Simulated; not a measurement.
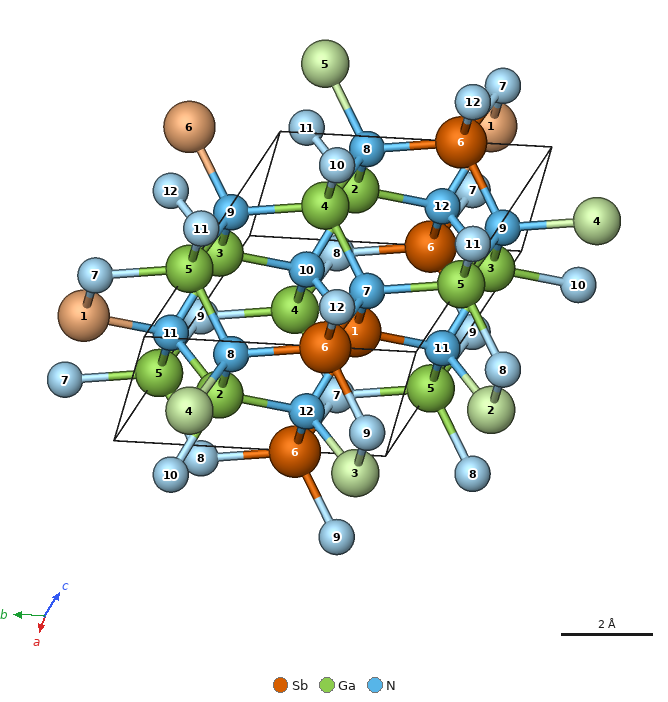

Fig. 1: The input geometry (ball-and-stick view of the cell of the calculation, seen at an oblique angle; neighbours outside the cell are drawn fainter; atoms are numbered from 1 in the order of the input). An atom can appear more than once, as a periodic image. Near neighbours in the periodic cell (some may lie outside the picture): Sb has 4 N at 2.04 to 2.11 Å; Ga has 4 N at 2.04 to 2.11 Å; N has 2 Ga at 2.11 Å and 2 Sb at 2.04 to 2.11 Å; N has 3 Ga at 2.04 to 2.11 Å and 1 Sb at 2.11 Å.

## Geometry relaxation, with input and output: Ga₂SbN₃ (part 1 of 3)

- system: Ga₂SbN₃ (12 atoms in the cell)
- method: DFT PBE, scalar-relativistic, plane waves, PAW, no spin polarisation

The structure derives from a Materials Project entry. It belongs to a series of runs on one base structure; here: 2 of 6 Ga sites taken by Sb, cell and atoms relaxed. Figures and captions count atoms from 1; the log counts them from 0 in places.

**The input**
```yaml
crystal:
  lattice:
    - [0.0, 0.0, -5.2674414761]
    - [-5.2535714559, -3.0331508943, 0.0]
    - [0.0, 6.0663017885, 0.0]
  atoms:
    - { symbol: Sb, position: [0.5057165088, 0.3333333333, 0.3333333333] }
    - { symbol: Ga, position: [0.5057165088, 0.6666666667, 0.0] }
    - { symbol: Ga, position: [0.5057165088, 0.0, 0.6666666667] }
    - { symbol: Ga, position: [0.0057165088, 0.6666666667, 0.6666666667] }
    - { symbol: Ga, position: [0.0057165088, 0.0, 0.3333333333] }
    - { symbol: Sb, position: [0.0057165088, 0.3333333333, 0.0] }
    - { symbol: "N", position: [0.1192834912, 0.3333333333, 0.3333333333] }
    - { symbol: "N", position: [0.1192834912, 0.6666666667, 0.0] }
    - { symbol: "N", position: [0.1192834912, 0.0, 0.6666666667] }
    - { symbol: "N", position: [0.6192834912, 0.6666666667, 0.6666666667] }
    - { symbol: "N", position: [0.6192834912, 0.0, 0.3333333333] }
    - { symbol: "N", position: [0.6192834912, 0.3333333333, 0.0] }
basis:
  ecutwfc: 420
kpoints:
  mp_grid: { grid: [6, 6, 6] }
hamiltonian:
  xc: pbe
scf:
  occupations: { method: gaussian, width: 0.02 }
output:
  forces: true
  stress: true
  eigenvalues: true
relax:
  adjacent_minimum: "off"
  f_tol: 0.015
  max_steps: 60
  cell: { stress_tol: 0.15 }
```

Launch command:
```bash
dft run input.yaml --threads 2 --pin off --max-ram 5120MiB --backend cpu --events-out ev --progress --plain --runs-dir out
```

**Output**
```
Engine: dft, x86_64-unknown-linux-gnu
Pseudopotentials: kind: paw
Pseudopotential: Sb, paw, valence charge 15, recommended cutoff 420 eV (normal), Sb.paw
Pseudopotential: Ga, paw, valence charge 13, recommended cutoff 420 eV (normal), Ga.paw
Pseudopotential: N, paw, valence charge 5, recommended cutoff 420 eV (normal), N.paw
Functional definition: PBE
  parameter kappa = 0.804
  parameter beta = 0.06672455060314922
  exchange = pbe_x(kappa = kappa, mu = beta*pi^2/3)
  correlation = pbe_c(beta = beta)
Crystal: 12 atoms, lattice volume = 167.872 Å³
Basis set: ecut = 420 eV, 3359 PW (Γ), exchange–correlation on 72×90×90 points (8 copies of the dense FFT grid, shifted against one another)
Bands: 68, of which v1, the nominal top of the filled ones, is band 56 counted from 1 (55 counted from 0)
Symmetry: 4 space group operations
Space group: Cmc21 (ITA 36), of the structure as read, at distance tolerance 5.5e-5 Å
k-points: 52 of 216 (time reversal used)
Non-local potential: Sb, projectors of the file, l = 0: 2, l = 1: 2, l = 2: 2, l = 3: 2
Non-local potential: Ga, projectors of the file, l = 0: 2, l = 1: 2, l = 2: 3, l = 3: 1
Non-local potential: N, projectors of the file, l = 0: 2, l = 1: 2, l = 2: 1
PAW form: soft (Blöchl's): semilocal exchange-correlation on the pseudo side does not see the compensation charge
PAW one-centre angular grid: Sb, 590 points (default); XC on 64 Gauss nodes
PAW one-centre angular grid: Ga, 590 points (default); XC on 64 Gauss nodes
PAW one-centre angular grid: N, 110 points (default); XC on 64 Gauss nodes
Initial density: superposition of atomic densities (neutral atoms: chi_scale 0, normalization atom), corrected by the library's trained network
Initial wavefunctions: pseudopotential atomic-orbital guess
Functional: x = pbe(κ = 0.804, μ = 0.2195149727645171), c = pbe(β = 0.06672455060314922)
SCF iter   1: F=—  HF=-30400.799255 eV  |F-HF|=—  |Δ(HF+E_count)|=         —  Δρ=4.67e-3  dr2=3.19e-2  ethr=1.77e-3  ⟨swp⟩=6.1  Hψ=14514  notcnv=0  defer=6
preconditioner: auto → Resta (q_TF=auto, 2.550 Å⁻¹)  ε∞=4.8  [insulator: Δε(μ)=0.136 eV  Ē_g=14.192 eV  σ=0.020 eV  W_gap=0.60  n_scr=46 (ndim 8)  ℏωp=27.5 eV  f_vac=0.005  D(μ)=0.86/eV (n_scr^D=0)  ε∞_Penn≈4.8]
SCF iter   2: F=—  HF=-30400.794008 eV  |F-HF|=—  |Δ(HF+E_count)|=   5.25e-3  Δρ=2.47e-3  dr2=8.04e-3  ethr=2.85e-5  ⟨swp⟩=2.8  Hψ=7242  notcnv=0  defer=377
SCF iter   3: F=—  HF=-30400.793851 eV  |F-HF|=—  |Δ(HF+E_count)|=   1.57e-4  Δρ=4.86e-4  dr2=4.66e-4  ethr=7.18e-6  ⟨swp⟩=2.0  Hψ=6318  notcnv=0  defer=377
SCF iter   4: F=—  HF=-30400.793854 eV  |F-HF|=—  |Δ(HF+E_count)|=   3.57e-6  Δρ=2.08e-4  dr2=8.82e-5  ethr=4.16e-7  ⟨swp⟩=2.0  Hψ=6071  notcnv=0  defer=377
SCF iter   5: F=—  HF=-30400.793953 eV  |F-HF|=—  |Δ(HF+E_count)|=   9.84e-5  Δρ=1.12e-4  dr2=1.35e-5  ethr=7.88e-8  ⟨swp⟩=2.0  Hψ=6052  notcnv=0  defer=377
SCF iter   6: F=—  HF=-30400.793945 eV  |F-HF|=—  |Δ(HF+E_count)|=   8.12e-6  Δρ=3.35e-5  dr2=1.98e-6  ethr=1.21e-8  ⟨swp⟩=2.0  Hψ=5545  notcnv=0  defer=377
SCF iter   7: F=—  HF=-30400.793946 eV  |F-HF|=—  |Δ(HF+E_count)|=   1.31e-6  Δρ=9.89e-6  dr2=1.92e-7  ethr=1.77e-9  ⟨swp⟩=2.0  Hψ=5551  notcnv=0  defer=377
SCF iter   8: F=-30400.793946 eV  HF=-30400.793946 eV  |F-HF|=6.96e-9  |Δ(HF+E_count)|=   1.89e-7  Δρ=2.25e-6  dr2=1.06e-8  ethr=8.93e-11  ⟨swp⟩=10.0  Hψ=14783  notcnv=0
SCF 1 converged in 8 iterations: F = -30400.793946 eV  dr2 = 1.06e-8
  greatest PAW one-centre occupation: 0.997 electrons in one spin orbital (limit 2), on the Sb atom at site 5 (counted from 0), in its partial waves of l = 2
relax step   1: F+E_penalty+E_count = -30400.79394625 eV  Δ(F+E_penalty+E_count) = +0.000e0 eV  max|allowed force component| = 2.848e0 eV/Å  Δτ_max = 0.0000 Å  P = +5.258 GPa  Ω = 167.872 Å³  (8 SCF iters, dr2 threshold 1.00e-7 eV, accepted)
Crystal: 12 atoms, lattice volume = 173.626 Å³
Basis set: ecut = 420 eV, 3409 PW (Γ), exchange–correlation on 72×90×90 points (8 copies of the dense FFT grid, shifted against one another)
Initial density: handed on by an earlier stage of this run
Initial wavefunctions: those handed on with the density
iter 1 solved again at ethr=2.15e-4 eV; its pass at ethr=3.10e-3 eV (dr2=2.41e-1 eV) is discarded
SCF iter   1: F=—  HF=-30402.955067 eV  |F-HF|=—  |Δ(HF+E_count)|=         —  Δρ=1.55e-2  dr2=2.41e-1  ethr=2.15e-4  ⟨swp⟩=2.4  Hψ=16540  notcnv=0
preconditioner: auto → Resta (q_TF=auto, 2.536 Å⁻¹)  ε∞=4.8  [insulator: Δε(μ)=0.598 eV  Ē_g=13.948 eV  σ=0.020 eV  W_gap=1.00  n_scr=46 (ndim 8)  ℏωp=27.0 eV  f_vac=0.010  D(μ)=0.00/eV (n_scr^D=0)  ε∞_Penn≈4.8]
SCF iter   2: F=—  HF=-30402.919484 eV  |F-HF|=—  |Δ(HF+E_count)|=   3.56e-2  Δρ=8.47e-3  dr2=7.62e-2  ethr=2.15e-4  ⟨swp⟩=2.0  Hψ=4160  notcnv=0
SCF iter   3: F=—  HF=-30402.909580 eV  |F-HF|=—  |Δ(HF+E_count)|=   9.90e-3  Δρ=1.12e-3  dr2=1.90e-3  ethr=6.81e-5  ⟨swp⟩=4.0  Hψ=6688  notcnv=0
SCF iter   4: F=—  HF=-30402.910003 eV  |F-HF|=—  |Δ(HF+E_count)|=   4.23e-4  Δρ=6.51e-4  dr2=4.87e-4  ethr=1.70e-6  ⟨swp⟩=2.0  Hψ=6510  notcnv=0
SCF iter   5: F=—  HF=-30402.909720 eV  |F-HF|=—  |Δ(HF+E_count)|=   2.83e-4  Δρ=1.57e-4  dr2=4.34e-5  ethr=4.35e-7  ⟨swp⟩=2.0  Hψ=5839  notcnv=0
SCF iter   6: F=—  HF=-30402.909749 eV  |F-HF|=—  |Δ(HF+E_count)|=   2.86e-5  Δρ=4.77e-5  dr2=3.25e-6  ethr=3.88e-8  ⟨swp⟩=2.0  Hψ=5866  notcnv=0
SCF iter   7: F=-30402.909752 eV  HF=-30402.909752 eV  |F-HF|=5.41e-8  |Δ(HF+E_count)|=   2.58e-6  Δρ=9.33e-6  dr2=1.50e-7  ethr=1.07e-9  ⟨swp⟩=6.8  Hψ=15046  notcnv=0
SCF 2 converged in 7 iterations: F = -30402.909752 eV  dr2 = 1.50e-7
[... from here on the iterations of each SCF are left out, up to the last one ...]
relax step   2: F+E_penalty+E_count = -30402.90975174 eV  Δ(F+E_penalty+E_count) = -2.116e0 eV  max|allowed force component| = 1.902e0 eV/Å  Δτ_max = 0.1467 Å  P = -2.894 GPa  Ω = 173.626 Å³  energy of the carried Pulay correction = -1.328e-2 eV  (7 SCF iters, dr2 threshold 1.20e-6 eV, accepted)
Crystal: 12 atoms, lattice volume = 165.403 Å³
Basis set: ecut = 420 eV, 3231 PW (Γ), exchange–correlation on 72×90×90 points (8 copies of the dense FFT grid, shifted against one another)
preconditioner: auto → Resta (q_TF=auto, 2.557 Å⁻¹)  ε∞=4.0  [insulator: Δε(μ)=0.932 eV  Ē_g=17.600 eV  σ=0.020 eV  W_gap=1.00  n_scr=46 (ndim 8)  ℏωp=30.6 eV  f_vac=0.003  D(μ)=0.00/eV (n_scr^D=0)  ε∞_Penn≈4.0]
SCF 3 converged in 7 iterations: F = -30403.962793 eV  dr2 = 3.98e-7
relax step   3: F+E_penalty+E_count = -30403.96279285 eV  Δ(F+E_penalty+E_count) = -1.053e0 eV  max|allowed force component| = 7.497e-1 eV/Å  Δτ_max = 0.1950 Å  P = +1.251 GPa  Ω = 165.403 Å³  energy of the carried Pulay correction = +5.838e-3 eV  (7 SCF iters, dr2 threshold 1.20e-6 eV, accepted)
Crystal: 12 atoms, lattice volume = 166.068 Å³
Basis set: ecut = 420 eV, 3271 PW (Γ), exchange–correlation on 72×90×90 points (8 copies of the dense FFT grid, shifted against one another)
preconditioner: auto → Resta (q_TF=auto, 2.555 Å⁻¹)  ε∞=4.0  [insulator: Δε(μ)=1.070 eV  Ē_g=17.566 eV  σ=0.020 eV  W_gap=1.00  n_scr=46 (ndim 8)  ℏωp=30.5 eV  f_vac=0.009  D(μ)=0.00/eV (n_scr^D=0)  ε∞_Penn≈4.0]
SCF 4 converged in 7 iterations: F = -30404.229588 eV  dr2 = 9.26e-8
relax step   4: F+E_penalty+E_count = -30404.22958797 eV  Δ(F+E_penalty+E_count) = -2.668e-1 eV  max|allowed force component| = 7.517e-1 eV/Å  Δτ_max = 0.1043 Å  P = +0.175 GPa  Ω = 166.068 Å³  energy of the carried Pulay correction = +4.258e-3 eV  (7 SCF iters, dr2 threshold 1.20e-6 eV, accepted)
Crystal: 12 atoms, lattice volume = 167.058 Å³
preconditioner: auto → Resta (q_TF=auto, 2.552 Å⁻¹)  ε∞=4.0  [insulator: Δε(μ)=1.491 eV  Ē_g=17.691 eV  σ=0.020 eV  W_gap=1.00  n_scr=46 (ndim 8)  ℏωp=30.4 eV  f_vac=0.020  D(μ)=0.00/eV (n_scr^D=0)  ε∞_Penn≈4.0]
SCF 5 converged in 8 iterations: F = -30404.746712 eV  dr2 = 9.85e-7
relax step   5: F+E_penalty+E_count = -30404.74671203 eV  Δ(F+E_penalty+E_count) = -5.171e-1 eV  max|allowed force component| = 1.002e0 eV/Å  Δτ_max = 0.1926 Å  P = +0.232 GPa  Ω = 167.058 Å³  energy of the carried Pulay correction = +1.915e-3 eV  (8 SCF iters, dr2 threshold 1.20e-6 eV, accepted)
Crystal: 12 atoms, lattice volume = 169.757 Å³
Basis set: ecut = 420 eV, 3303 PW (Γ), exchange–correlation on 72×90×90 points (8 copies of the dense FFT grid, shifted against one another)
preconditioner: auto → Resta (q_TF=auto, 2.546 Å⁻¹)  ε∞=3.9  [insulator: Δε(μ)=1.422 eV  Ē_g=17.718 eV  σ=0.020 eV  W_gap=1.00  n_scr=46 (ndim 8)  ℏωp=30.2 eV  f_vac=0.023  D(μ)=0.00/eV (n_scr^D=0)  ε∞_Penn≈3.9]
SCF 6 converged in 8 iterations: F = -30404.947142 eV  dr2 = 3.47e-7
relax step   6: F+E_penalty+E_count = -30404.94714168 eV  Δ(F+E_penalty+E_count) = -2.004e-1 eV  max|allowed force component| = 4.122e-1 eV/Å  Δτ_max = 0.1948 Å  P = -1.169 GPa  Ω = 169.757 Å³  energy of the carried Pulay correction = -4.400e-3 eV  (8 SCF iters, dr2 threshold 1.20e-6 eV, accepted)
Crystal: 12 atoms, lattice volume = 169.014 Å³
Basis set: ecut = 420 eV, 3283 PW (Γ), exchange–correlation on 72×90×90 points (8 copies of the dense FFT grid, shifted against one another)
preconditioner: auto → Resta (q_TF=auto, 2.547 Å⁻¹)  ε∞=3.9  [insulator: Δε(μ)=1.453 eV  Ē_g=17.802 eV  σ=0.020 eV  W_gap=1.00  n_scr=46 (ndim 8)  ℏωp=30.2 eV  f_vac=0.020  D(μ)=0.00/eV (n_scr^D=0)  ε∞_Penn≈3.9]
SCF 7 converged in 7 iterations: F = -30405.026055 eV  dr2 = 3.48e-7
relax step   7: F+E_penalty+E_count = -30405.02605514 eV  Δ(F+E_penalty+E_count) = -7.891e-2 eV  max|allowed force component| = 4.536e-1 eV/Å  Δτ_max = 0.0369 Å  P = +0.067 GPa  Ω = 169.014 Å³  energy of the carried Pulay correction = -2.672e-3 eV  (7 SCF iters, dr2 threshold 1.20e-6 eV, accepted)
Crystal: 12 atoms, lattice volume = 169.490 Å³
Basis set: ecut = 420 eV, 3287 PW (Γ), exchange–correlation on 72×90×90 points (8 copies of the dense FFT grid, shifted against one another)
preconditioner: auto → Resta (q_TF=auto, 2.546 Å⁻¹)  ε∞=3.9  [insulator: Δε(μ)=1.472 eV  Ē_g=17.791 eV  σ=0.020 eV  W_gap=1.00  n_scr=46 (ndim 8)  ℏωp=30.2 eV  f_vac=0.020  D(μ)=0.00/eV (n_scr^D=0)  ε∞_Penn≈3.9]
SCF 8 converged in 7 iterations: F = -30405.078590 eV  dr2 = 4.53e-7
relax step   8: F+E_penalty+E_count = -30405.07858997 eV  Δ(F+E_penalty+E_count) = -5.253e-2 eV  max|allowed force component| = 2.372e-1 eV/Å  Δτ_max = 0.0866 Å  P = -0.405 GPa  Ω = 169.490 Å³  energy of the carried Pulay correction = -3.779e-3 eV  (7 SCF iters, dr2 threshold 1.20e-6 eV, accepted)
Crystal: 12 atoms, lattice volume = 167.029 Å³
Basis set: ecut = 420 eV, 3255 PW (Γ), exchange–correlation on 72×90×90 points (8 copies of the dense FFT grid, shifted against one another)
preconditioner: auto → Resta (q_TF=auto, 2.552 Å⁻¹)  ε∞=3.9  [insulator: Δε(μ)=1.437 eV  Ē_g=17.843 eV  σ=0.020 eV  W_gap=1.00  n_scr=46 (ndim 8)  ℏωp=30.4 eV  f_vac=0.012  D(μ)=0.00/eV (n_scr^D=0)  ε∞_Penn≈3.9]
SCF 9 converged in 7 iterations: F = -30405.100022 eV  dr2 = 6.11e-7
relax step   9: F+E_penalty+E_count = -30405.10002221 eV  Δ(F+E_penalty+E_count) = -2.143e-2 eV  max|allowed force component| = 6.554e-2 eV/Å  Δτ_max = 0.0528 Å  P = +0.839 GPa  Ω = 167.029 Å³  energy of the carried Pulay correction = +1.984e-3 eV  (7 SCF iters, dr2 threshold 1.20e-6 eV, accepted)
Crystal: 12 atoms, lattice volume = 168.296 Å³
Basis set: ecut = 420 eV, 3279 PW (Γ), exchange–correlation on 72×90×90 points (8 copies of the dense FFT grid, shifted against one another)
preconditioner: auto → Resta (q_TF=auto, 2.549 Å⁻¹)  ε∞=3.9  [insulator: Δε(μ)=1.405 eV  Ē_g=17.806 eV  σ=0.020 eV  W_gap=1.00  n_scr=46 (ndim 8)  ℏωp=30.3 eV  f_vac=0.017  D(μ)=0.00/eV (n_scr^D=0)  ε∞_Penn≈3.9]
SCF 10 converged in 6 iterations: F = -30405.102734 eV  dr2 = 2.71e-7
relax step  10: F+E_penalty+E_count = -30405.10273413 eV  Δ(F+E_penalty+E_count) = -2.712e-3 eV  max|allowed force component| = 2.316e-2 eV/Å  Δτ_max = 0.0209 Å  P = +0.026 GPa  Ω = 168.296 Å³  energy of the carried Pulay correction = -9.946e-4 eV  (6 SCF iters, dr2 threshold 1.20e-6 eV, accepted)
Crystal: 12 atoms, lattice volume = 168.280 Å³
preconditioner: auto → Resta (q_TF=auto, 2.549 Å⁻¹)  ε∞=3.9  [insulator: Δε(μ)=1.417 eV  Ē_g=17.805 eV  σ=0.020 eV  W_gap=1.00  n_scr=46 (ndim 8)  ℏωp=30.3 eV  f_vac=0.016  D(μ)=0.00/eV (n_scr^D=0)  ε∞_Penn≈3.9]
SCF 11 converged in 5 iterations: F = -30405.102863 eV  dr2 = 9.55e-9
relax step  11: F+E_penalty+E_count = -30405.10286321 eV  Δ(F+E_penalty+E_count) = -1.291e-4 eV  max|allowed force component| = 4.808e-3 eV/Å  Δτ_max = 0.0022 Å  P = +0.008 GPa  Ω = 168.280 Å³  energy of the carried Pulay correction = -9.555e-4 eV  (5 SCF iters, dr2 threshold 3.35e-8 eV, accepted)
Basis set: ecut = 420 eV, 3279 PW (Γ), exchange–correlation on 72×80×90 points (8 copies of the dense FFT grid, shifted against one another)
Initial wavefunctions: pseudopotential atomic-orbital guess (no wavefunctions were taken with the density)
preconditioner: auto → Resta (q_TF=auto, 2.549 Å⁻¹)  ε∞=3.9  [insulator: Δε(μ)=1.420 eV  Ē_g=17.806 eV  σ=0.020 eV  W_gap=1.00  n_scr=46 (ndim 8)  ℏωp=30.3 eV  f_vac=0.016  D(μ)=0.00/eV (n_scr^D=0)  ε∞_Penn≈3.9]
SCF 12 converged in 7 iterations: F = -30405.124712 eV  dr2 = 2.34e-10
```

The PBE cell relaxation behind this (12 atoms in its input) took 3.2 min of wall time on 2 threads of Intel Xeon 6975P-C (Granite Rapids), with a peak memory of 0.85 GiB. The host was shared with other jobs. The program was a development build.
